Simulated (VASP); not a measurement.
# Gap of SmClO, level by level, part 3 of 11

Aim: the band gap of SmClO at many levels of theory on one cell, with the cost of each. The start is a cell from a database of measured crystal structures.

VASP 6.6.1, plane waves and PAW; the level of theory is named at each step.

Still holding for the runs below: DFT+U on an f shell has many metastable occupations, and no search among them was made.

So far. Step 2 (Magnetic order: ferromagnetic): The run ends ferromagnetic with a largest moment of 4.92 μB, and the mesh shows a gap of 2.21 eV.

The database entry behind the starting cell differs from later determinations by our own check (rounded inner coordinates), so it need not match the best structure at ambient conditions.

### Step 3. Magnetic order: antiferromagnetic within the cell

This step: PBEsol, DFT+U (Sm f 6 eV), spin-polarised from an antiferromagnetic start; plane waves and PAW (Sm, Cl, O) (VASP 6.6.1).

Next, a pattern with opposite moments.

INCAR

```
SYSTEM = SmClO
PREC = Accurate
ENCUT = 520
EDIFF = 1E-06
NELM = 150
ISMEAR = -1
SIGMA = 0.05
LREAL = .FALSE.
ALGO = Normal
GGA = PS
NBANDS = 38
ISPIN = 2
MAGMOM = 5 -5 0 0 0 0
LDAU = .TRUE.
LDAUTYPE = 2
LDAUL = 3 -1 -1
LDAUU = 6 0 0
LDAUJ = 0 0 0
LDAUPRINT = 1
LASPH = .TRUE.
LMAXMIX = 6
AMIX = 0.2
BMIX = 1E-04
AMIX_MAG = 0.8
BMIX_MAG = 1E-04
LORBIT = 11
LWAVE = .FALSE.
LCHARG = .FALSE.
KPAR = 8
ISIF = 2
```

POSCAR

```
SmClO
1.0
    3.9820000000      0.0000000000      0.0000000000
    0.0000000000      3.9820000000      0.0000000000
    0.0000000000      0.0000000000      6.7210000000
Sm Cl O
2 2 2
Direct
    0.0000000000      0.5000000000      0.1700000000
    0.5000000000      0.0000000000      0.8300000000
    0.0000000000      0.5000000000      0.6300000000
    0.5000000000      0.0000000000      0.3700000000
    0.0000000000      0.0000000000      0.0000000000
    0.5000000000      0.5000000000      0.0000000000
```

KPOINTS

```
Automatic mesh
0
Gamma
6 6 4
0 0 0
```

PAW data sets: Sm, Cl and O (PBE family, release 64).

Launch:

```bash
$ mpirun -np 8 vasp_std
```

What it wrote:

```text
[banner, memory and clock lines left out]
running    8 mpi-ranks, on    1 nodes
 distrk:  each k-point on    1 cores,    8 groups
 distr:  one band on    1 cores,    1 groups

 POSCAR found type information on POSCAR SmClO
 POSCAR found :  3 types and       6 ions
 [... a notice as in an earlier step ...]

 [... a notice as in an earlier step ...]

 LDA part: xc-table for (Slater+PW92), standard interpolation
 POSCAR, INCAR and KPOINTS ok, starting setup
 FFT: planning ... GRIDC
 FFT: planning ... GRID_SOFT
 FFT: planning ... GRID
 WAVECAR not read
 entering main loop
       N       E                     dE             d eps       ncg     rms          rms(c)
DAV:   1     0.567642811222E+03    0.56764E+03   -0.21741E+04  6530   0.621E+03
DAV:   2     0.134313206220E+03   -0.43333E+03   -0.39220E+03  6672   0.635E+02
DAV:   3    -0.166692081993E+02   -0.15098E+03   -0.14361E+03  7792   0.330E+02
DAV:   4    -0.369963957152E+02   -0.20327E+02   -0.20099E+02  8370   0.119E+02
DAV:   5    -0.396101504533E+02   -0.26138E+01   -0.25805E+01  9016   0.373E+01    0.576E+01
DAV:   6    -0.420889918102E+02   -0.24788E+01   -0.31454E+01  8672   0.884E+01    0.115E+02
DAV:   7    -0.424415319681E+02   -0.35254E+00   -0.68952E+00  8552   0.159E+01    0.633E+01
DAV:   8    -0.449407401249E+02   -0.24992E+01   -0.26173E+00  9016   0.325E+01    0.487E+01
DAV:   9    -0.469829266681E+02   -0.20422E+01   -0.27141E+00  8606   0.132E+02    0.592E+01
DAV:  10    -0.479981460002E+02   -0.10152E+01   -0.53191E+00  8992   0.120E+02    0.934E+01
DAV:  11    -0.483547798361E+02   -0.35663E+00   -0.35792E+00  8736   0.316E+01    0.733E+01
DAV:  12    -0.484665278466E+02   -0.11175E+00   -0.59730E-01  8984   0.598E+00    0.700E+01
DAV:  13    -0.484368553009E+02    0.29673E-01   -0.65346E-01  8688   0.215E+01    0.592E+01
DAV:  14    -0.484747109573E+02   -0.37856E-01   -0.48643E-01  8912   0.180E+01    0.537E+01
DAV:  15    -0.485059757267E+02   -0.31265E-01   -0.20766E-01  9084   0.133E+01    0.514E+01
DAV:  16    -0.485193803489E+02   -0.13405E-01   -0.14805E-01  9040   0.338E+00    0.500E+01
DAV:  17    -0.485041367482E+02    0.15244E-01   -0.50318E-02  9040   0.566E+00    0.525E+01
DAV:  18    -0.485112118632E+02   -0.70751E-02   -0.68995E-03  8960   0.313E+00    0.529E+01
DAV:  19    -0.485162258968E+02   -0.50140E-02   -0.39014E-03  8956   0.108E+00    0.570E+01
DAV:  20    -0.485195014044E+02   -0.32755E-02   -0.22536E-03  8800   0.141E+00    0.575E+01
DAV:  21    -0.485217616464E+02   -0.22602E-02   -0.11346E-03  9102   0.820E-01    0.595E+01
DAV:  22    -0.485105480778E+02    0.11214E-01   -0.61769E-03  9088   0.277E+00    0.573E+01
DAV:  23    -0.485122089087E+02   -0.16608E-02   -0.16099E-03  7730   0.357E-01    0.576E+01
DAV:  24    -0.485104708621E+02    0.17380E-02   -0.49728E-04  9104   0.299E-01    0.575E+01
DAV:  25    -0.484992449885E+02    0.11226E-01   -0.77737E-03  8560   0.160E+00    0.544E+01
DAV:  26    -0.484855873461E+02    0.13658E-01   -0.52796E-02  8698   0.535E+00    0.429E+01
DAV:  27    -0.484899973589E+02   -0.44100E-02   -0.80295E-02  8608   0.460E+00    0.312E+01
DAV:  28    -0.484916032644E+02   -0.16059E-02   -0.26290E-02  7970   0.795E-01    0.316E+01
DAV:  29    -0.484952224030E+02   -0.36191E-02   -0.35714E-03  9120   0.171E+00    0.321E+01
DAV:  30    -0.484954775936E+02   -0.25519E-03   -0.20212E-03  8392   0.272E-01    0.314E+01
[...]
DAV:  46    -0.484862871283E+02    0.84842E-03   -0.14275E-03  8998   0.281E-01    0.408E+00
DAV:  47    -0.484847840106E+02    0.15031E-02   -0.29229E-03  8848   0.845E-01    0.156E+00
DAV:  48    -0.484844970633E+02    0.28695E-03   -0.24396E-03  8344   0.439E-01    0.397E-01
DAV:  49    -0.484845062246E+02   -0.91613E-05   -0.67545E-04  8992   0.265E-01    0.552E-01
DAV:  50    -0.484844990023E+02    0.72222E-05   -0.15922E-04  9080   0.183E-01    0.459E-01
DAV:  51    -0.484844971362E+02    0.18662E-05   -0.61861E-05  8114   0.292E-01    0.144E-01
DAV:  52    -0.484845047545E+02   -0.76183E-05   -0.69611E-05  8914   0.688E-02    0.922E-02
DAV:  53    -0.484845058461E+02   -0.10916E-05   -0.10215E-05  6010   0.558E-02    0.139E-01
DAV:  54    -0.484845084704E+02   -0.26243E-05   -0.18347E-05  7550   0.322E-02    0.246E-01
DAV:  55    -0.484845067174E+02    0.17529E-05   -0.46932E-06  4898   0.641E-02    0.283E-01
DAV:  56    -0.484845069880E+02   -0.27056E-06   -0.11462E-05  6436   0.254E-02    0.232E-01
DAV:  57    -0.484845074126E+02   -0.42466E-06   -0.10815E-06  3660   0.424E-02
   1 F= -.48484507E+02 E0= -.48484507E+02  d E =-.840253E-10  mag=    -0.0000
```

It took 2.3 min on 8 MPI ranks of Intel Xeon 6975P-C (Granite Rapids), shared host; peak memory 3.5 GiB.

OUTCAR, selected parts (step 3):

```text
 Found     30 irreducible k-points:

   k-points           NKPTS =     30   k-points in BZ     NKDIM =     30   number of bands    NBANDS=     38

   NELECT =      58.0000    total number of electrons

atom =   1  type =  1  l = 3

 onsite density matrix

spin component  1

  0.9933 -0.0000  0.0011 -0.0000  0.0000 -0.0000  0.0000
 -0.0000  0.9937 -0.0000 -0.0000  0.0000 -0.0000  0.0000
  0.0011 -0.0000  0.9931 -0.0000  0.0000 -0.0000  0.0000
 -0.0000 -0.0000 -0.0000  0.0248 -0.0000 -0.0000  0.0000
  0.0000  0.0000  0.0000 -0.0000  0.9931 -0.0000 -0.0011
 -0.0000 -0.0000 -0.0000 -0.0000 -0.0000  0.0367  0.0000
  0.0000  0.0000  0.0000  0.0000 -0.0011  0.0000  0.9933

spin component  2

  0.0088  0.0000  0.0013 -0.0000 -0.0000 -0.0000  0.0000
  0.0000  0.0069  0.0000 -0.0000  0.0000  0.0000 -0.0000
  0.0013  0.0000  0.0052 -0.0000 -0.0000  0.0000 -0.0000
 -0.0000 -0.0000 -0.0000  0.0118  0.0000 -0.0000 -0.0000
 -0.0000  0.0000 -0.0000  0.0000  0.0052 -0.0000 -0.0013
 -0.0000  0.0000  0.0000 -0.0000 -0.0000  0.0199 -0.0000
  0.0000 -0.0000 -0.0000 -0.0000 -0.0013 -0.0000  0.0088

 occupancies and eigenvectors

  o =  0.0048  v =  0.0000  0.0000  0.0000  0.0000  0.0000  0.0000  0.0000 -0.3013  0.0000  0.9535 -0.0000 -0.0000 -0.0000  0.0000      0.0000  0.0000  0.0000  0.0000  0.0000  0.0000  0.0000  0.0000  0.0000  0.0000  0.0000  0.0000  0.0000  0.0000
  o =  0.0048  v =  0.0000  0.0000  0.0000  0.0000  0.0000  0.0000  0.0000  0.0000 -0.0000 -0.0000  0.0000 -0.9535 -0.0000 -0.3013      0.0000  0.0000  0.0000  0.0000  0.0000  0.0000  0.0000  0.0000  0.0000  0.0000  0.0000  0.0000  0.0000  0.0000
  o =  0.0069  v =  0.0000  0.0000  0.0000  0.0000  0.0000  0.0000  0.0000  0.0000 -1.0000  0.0000  0.0000  0.0000  0.0000  0.0000      0.0000  0.0000  0.0000  0.0000  0.0000  0.0000  0.0000  0.0000  0.0000  0.0000  0.0000  0.0000  0.0000  0.0000
  o =  0.0092  v =  0.0000  0.0000  0.0000  0.0000  0.0000  0.0000  0.0000  0.0000 -0.0000 -0.0000 -0.0000 -0.3013 -0.0000  0.9535      0.0000  0.0000  0.0000  0.0000  0.0000  0.0000  0.0000  0.0000  0.0000  0.0000  0.0000  0.0000  0.0000  0.0000
  o =  0.0092  v =  0.0000  0.0000  0.0000  0.0000  0.0000  0.0000  0.0000 -0.9535  0.0000 -0.3013  0.0000  0.0000  0.0000 -0.0000      0.0000  0.0000  0.0000  0.0000  0.0000  0.0000  0.0000  0.0000  0.0000  0.0000  0.0000  0.0000  0.0000  0.0000
  o =  0.0118  v =  0.0000  0.0000  0.0000  0.0000  0.0000  0.0000  0.0000  0.0000  0.0000  0.0000  1.0000  0.0000  0.0000  0.0000      0.0000  0.0000  0.0000  0.0000  0.0000  0.0000  0.0000  0.0000  0.0000  0.0000  0.0000  0.0000  0.0000  0.0000
  o =  0.0199  v =  0.0000  0.0000  0.0000  0.0000  0.0000  0.0000  0.0000  0.0000  0.0000  0.0000 -0.0000 -0.0000  1.0000  0.0000      0.0000  0.0000  0.0000  0.0000  0.0000  0.0000  0.0000  0.0000  0.0000  0.0000  0.0000  0.0000  0.0000  0.0000
  o =  0.0248  v = -0.0000  0.0000 -0.0000 -1.0000  0.0000 -0.0000  0.0000  0.0000  0.0000  0.0000  0.0000  0.0000  0.0000  0.0000      0.0000  0.0000  0.0000  0.0000  0.0000  0.0000  0.0000  0.0000  0.0000  0.0000  0.0000  0.0000  0.0000  0.0000
  o =  0.0367  v =  0.0000 -0.0000  0.0000 -0.0000  0.0000  1.0000 -0.0000  0.0000  0.0000  0.0000  0.0000  0.0000  0.0000  0.0000      0.0000  0.0000  0.0000  0.0000  0.0000  0.0000  0.0000  0.0000  0.0000  0.0000  0.0000  0.0000  0.0000  0.0000
  o =  0.9921  v =  0.6663  0.0000 -0.7457  0.0000 -0.0000  0.0000 -0.0000  0.0000  0.0000  0.0000  0.0000  0.0000  0.0000  0.0000      0.0000  0.0000  0.0000  0.0000  0.0000  0.0000  0.0000  0.0000  0.0000  0.0000  0.0000  0.0000  0.0000  0.0000
  o =  0.9921  v =  0.0000 -0.0000 -0.0000  0.0000  0.7457 -0.0000  0.6663  0.0000  0.0000  0.0000  0.0000  0.0000  0.0000  0.0000      0.0000  0.0000  0.0000  0.0000  0.0000  0.0000  0.0000  0.0000  0.0000  0.0000  0.0000  0.0000  0.0000  0.0000
  o =  0.9937  v =  0.0000 -1.0000  0.0000 -0.0000  0.0000  0.0000 -0.0000  0.0000  0.0000  0.0000  0.0000  0.0000  0.0000  0.0000      0.0000  0.0000  0.0000  0.0000  0.0000  0.0000  0.0000  0.0000  0.0000  0.0000  0.0000  0.0000  0.0000  0.0000
  o =  0.9943  v =  0.7457  0.0000  0.6663 -0.0000 -0.0000 -0.0000  0.0000  0.0000  0.0000  0.0000  0.0000  0.0000  0.0000  0.0000      0.0000  0.0000  0.0000  0.0000  0.0000  0.0000  0.0000  0.0000  0.0000  0.0000  0.0000  0.0000  0.0000  0.0000
  o =  0.9943  v =  0.0000  0.0000  0.0000  0.0000  0.6663 -0.0000 -0.7457  0.0000  0.0000  0.0000  0.0000  0.0000  0.0000  0.0000      0.0000  0.0000  0.0000  0.0000  0.0000  0.0000  0.0000  0.0000  0.0000  0.0000  0.0000  0.0000  0.0000  0.0000

atom =   2  type =  1  l = 3

 onsite density matrix

spin component  1

  0.0088  0.0000  0.0013 -0.0000  0.0000 -0.0000 -0.0000
  0.0000  0.0069  0.0000  0.0000  0.0000  0.0000 -0.0000
  0.0013  0.0000  0.0052 -0.0000  0.0000  0.0000  0.0000
 -0.0000  0.0000 -0.0000  0.0118  0.0000 -0.0000 -0.0000
  0.0000  0.0000  0.0000  0.0000  0.0052 -0.0000 -0.0013
 -0.0000  0.0000  0.0000 -0.0000 -0.0000  0.0199 -0.0000
 -0.0000 -0.0000  0.0000 -0.0000 -0.0013 -0.0000  0.0088

spin component  2

  0.9933 -0.0000  0.0011 -0.0000  0.0000 -0.0000  0.0000
 -0.0000  0.9937  0.0000  0.0000  0.0000 -0.0000  0.0000
  0.0011  0.0000  0.9931 -0.0000 -0.0000 -0.0000 -0.0000
 -0.0000  0.0000 -0.0000  0.0248 -0.0000  0.0000  0.0000
[...]
o =  0.0118  v =  0.0000 -0.0000  0.0000  1.0000  0.0000  0.0000  0.0000  0.0000  0.0000  0.0000  0.0000  0.0000  0.0000  0.0000      0.0000  0.0000  0.0000  0.0000  0.0000  0.0000  0.0000  0.0000  0.0000  0.0000  0.0000  0.0000  0.0000  0.0000
  o =  0.0199  v =  0.0000 -0.0000  0.0000 -0.0000  0.0000  1.0000 -0.0000  0.0000  0.0000  0.0000  0.0000  0.0000  0.0000  0.0000      0.0000  0.0000  0.0000  0.0000  0.0000  0.0000  0.0000  0.0000  0.0000  0.0000  0.0000  0.0000  0.0000  0.0000
  o =  0.0248  v =  0.0000  0.0000  0.0000  0.0000  0.0000  0.0000  0.0000  0.0000  0.0000 -0.0000 -1.0000  0.0000  0.0000 -0.0000      0.0000  0.0000  0.0000  0.0000  0.0000  0.0000  0.0000  0.0000  0.0000  0.0000  0.0000  0.0000  0.0000  0.0000
  o =  0.0367  v =  0.0000  0.0000  0.0000  0.0000  0.0000  0.0000  0.0000  0.0000 -0.0000  0.0000  0.0000  0.0000  1.0000 -0.0000      0.0000  0.0000  0.0000  0.0000  0.0000  0.0000  0.0000  0.0000  0.0000  0.0000  0.0000  0.0000  0.0000  0.0000
  o =  0.9921  v =  0.0000  0.0000  0.0000  0.0000  0.0000  0.0000  0.0000  0.6663  0.0000 -0.7457  0.0000 -0.0000  0.0000 -0.0000      0.0000  0.0000  0.0000  0.0000  0.0000  0.0000  0.0000  0.0000  0.0000  0.0000  0.0000  0.0000  0.0000  0.0000
  o =  0.9921  v =  0.0000  0.0000  0.0000  0.0000  0.0000  0.0000  0.0000  0.0000  0.0000 -0.0000  0.0000  0.7457 -0.0000  0.6663      0.0000  0.0000  0.0000  0.0000  0.0000  0.0000  0.0000  0.0000  0.0000  0.0000  0.0000  0.0000  0.0000  0.0000
  o =  0.9937  v =  0.0000  0.0000  0.0000  0.0000  0.0000  0.0000  0.0000  0.0000  1.0000  0.0000 -0.0000 -0.0000  0.0000  0.0000      0.0000  0.0000  0.0000  0.0000  0.0000  0.0000  0.0000  0.0000  0.0000  0.0000  0.0000  0.0000  0.0000  0.0000
  o =  0.9943  v =  0.0000  0.0000  0.0000  0.0000  0.0000  0.0000  0.0000 -0.7457  0.0000 -0.6663  0.0000 -0.0000  0.0000 -0.0000      0.0000  0.0000  0.0000  0.0000  0.0000  0.0000  0.0000  0.0000  0.0000  0.0000  0.0000  0.0000  0.0000  0.0000
  o =  0.9943  v =  0.0000  0.0000  0.0000  0.0000  0.0000  0.0000  0.0000  0.0000  0.0000 -0.0000 -0.0000  0.6663  0.0000 -0.7457      0.0000  0.0000  0.0000  0.0000  0.0000  0.0000  0.0000  0.0000  0.0000  0.0000  0.0000  0.0000  0.0000  0.0000

 E-fermi :   3.3304

 spin component 1
 k-point     1 :       0.0000    0.0000    0.0000
  band No.  band energies     occupation
    ...
     25       1.1253      1.00000
     26       1.1253      1.00000
     27       1.6689      1.00000
     28       2.2379      1.00000
     29       2.2379      1.00000
     30       4.5563      0.00000
     31       4.7520      0.00000
     32       6.8465      0.00000
     33       7.0496      0.00000
     34       7.5373      0.00000
    ...

 k-point     2 :       0.1667    0.0000    0.0000
  band No.  band energies     occupation
    ...
     25       0.9176      1.00000
     26       1.2396      1.00000
     27       1.5888      1.00000
     28       1.9084      1.00000
     29       2.0597      1.00000
     30       4.5728      0.00000
     31       4.8117      0.00000
     32       7.0963      0.00000
     33       7.1391      0.00000
     34       7.6372      0.00000
    ...

 k-point     3 :       0.3333    0.0000    0.0000
  band No.  band energies     occupation
    ...
     25       0.7858      1.00000
     26       0.8113      1.00000
     27       1.3214      1.00000
     28       1.6001      1.00000
     29       1.9262      1.00000
     30       4.6080      0.00000
     31       4.9099      0.00000
     32       7.1430      0.00000
     33       7.4417      0.00000
     34       7.5726      0.00000
    ...

 k-point     4 :       0.5000    0.0000    0.0000
  band No.  band energies     occupation
    ...
     25       0.9072      1.00000
     26       0.9491      1.00000
     27       1.0685      1.00000
     28       1.4946      1.00000
     29       1.7012      1.00000
     30       4.6277      0.00000
     31       4.9615      0.00000
     32       7.1040      0.00000
     33       7.5545      0.00000
     34       7.5942      0.00000
    ...

  Total       -0.6501644     -0.6501644     -0.2842814      0.0000000      0.0000000      0.0000000
  in kB       -9.7745640     -9.7745640     -4.2738832      0.0000000      0.0000000      0.0000000
  external PRESSURE =      -7.9410037 kB  Pullay stress =       0.0000000 kB

 POSITION                                       TOTAL-FORCE (eV/Angst)
 -----------------------------------------------------------------------------------
      0.00000      1.99100      1.14257         0.000000     -0.000000      0.443709
      1.99100      0.00000      5.57843         0.000000      0.000000     -0.443709
      0.00000      1.99100      4.23423         0.000000     -0.000000     -0.076187
      1.99100      0.00000      2.48677         0.000000     -0.000000      0.076187
      0.00000      0.00000      0.00000         0.000000      0.000000      0.000000
      1.99100      1.99100      0.00000         0.000000     -0.000000      0.000000
 -----------------------------------------------------------------------------------
    total drift:                                0.000000      0.000000      0.000000

  FREE ENERGIE OF THE ION-ELECTRON SYSTEM (eV)
  ---------------------------------------------------
  free  energy   TOTEN  =       -48.4845074126 eV

  energy  without entropy=      -48.4845074126  energy(sigma->0) =      -48.48450741

 total charge
# of ion       s       p       d       f       tot
--------------------------------------------------
    1        2.022   5.642   0.581   5.085  13.331
    2        2.022   5.642   0.581   5.085  13.331
    3        1.586   3.529   0.000   0.000   5.115
    4        1.586   3.529   0.000   0.000   5.115
    5        1.559   3.479   0.000   0.000   5.038
    6        1.559   3.479   0.000   0.000   5.038
--------------------------------------------------
tot         10.334  25.300   1.162  10.171  46.968

 magnetization (x)
# of ion       s       p       d       f       tot
--------------------------------------------------
    1       -0.013  -0.078   0.052   4.956   4.917
    2        0.013   0.078  -0.052  -4.956  -4.917
    3        0.000   0.007   0.000   0.000   0.007
    4       -0.000  -0.007   0.000   0.000  -0.007
    5        0.000   0.000   0.000   0.000   0.000
    6        0.000   0.000   0.000   0.000   0.000
--------------------------------------------------
tot          0.000   0.000   0.000   0.000   0.000

[... 8 parts as in an earlier step ...]

[... 4 further parts left out ...]
```

Numbers from this step:

| Quantity | Value |
| --- | --- |
| electronic steps | 57 |
| bands | 38 |
| free energy (TOTEN) | -48.48 eV |
| Fermi energy | 3.330 eV |
| pressure | -0.7941 GPa |
| gap on the k-mesh | 2.281 eV |
| least direct gap on the k-mesh | 2.318 eV |

Spin moment in the PAW sphere by atom:

```csv
atom,spin moment in the PAW sphere (μB)
Sm1,4.92
Sm2,-4.92
Cl3,0.01
Cl4,-0.01
O5,0.00
O6,0.00
```

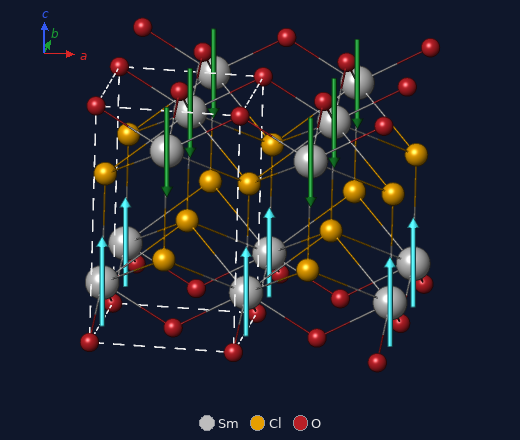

Spin moment in the PAW sphere as arrows, the longest 4.92 μB. Up and down stand for the sign. Arrows give size and sign along the axis of quantisation, drawn up and down the page. The two directions have two colours. 2×2×1 cells are drawn. Some periodic images of atoms are drawn too.

Force by atom:

```csv
atom,x (eV/Å),y (eV/Å),z (eV/Å),size
Sm1,0.000,0.000,0.444,0.444
Sm2,0.000,0.000,-0.444,0.444
Cl3,0.000,0.000,-0.076,0.076
Cl4,0.000,0.000,0.076,0.076
O5,0.000,0.000,0.000,0.000
O6,0.000,0.000,0.000,0.000
```

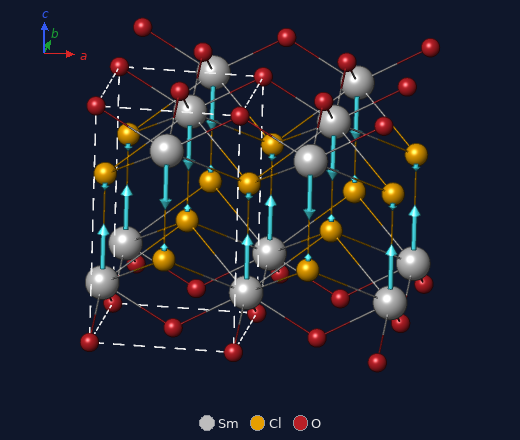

Force as arrows, the longest 0.444 eV/Å. 2×2×1 cells are drawn. Some periodic images of atoms are drawn too.

The energy lies +0.3 meV an atom from the first pattern. The run ends antiferromagnetic with a largest moment of 4.92 μB, and the mesh shows a gap of 2.28 eV.

(Part 3 of 11 ends here.)

[Lines on the potential files, build, host, timing and source positions are cut from VASP's logs without a mark.]

[Logs are printed without paths, hosts, clocks, repeated set-up lines and the standing remarks that a program may print on its own settings, such as how far it seeks lower states.]

[Hosts, paths, dates, database ids (printed as entryN), source tags and the programs' standing remarks are cut or masked in the printed files.]

[A measured line is paired with the nearest computed mode of its activity, which favours agreement.]

[In band tables of VASP the shares of atoms and orbitals are scaled to a sum of 1 inside the atoms' spheres.]
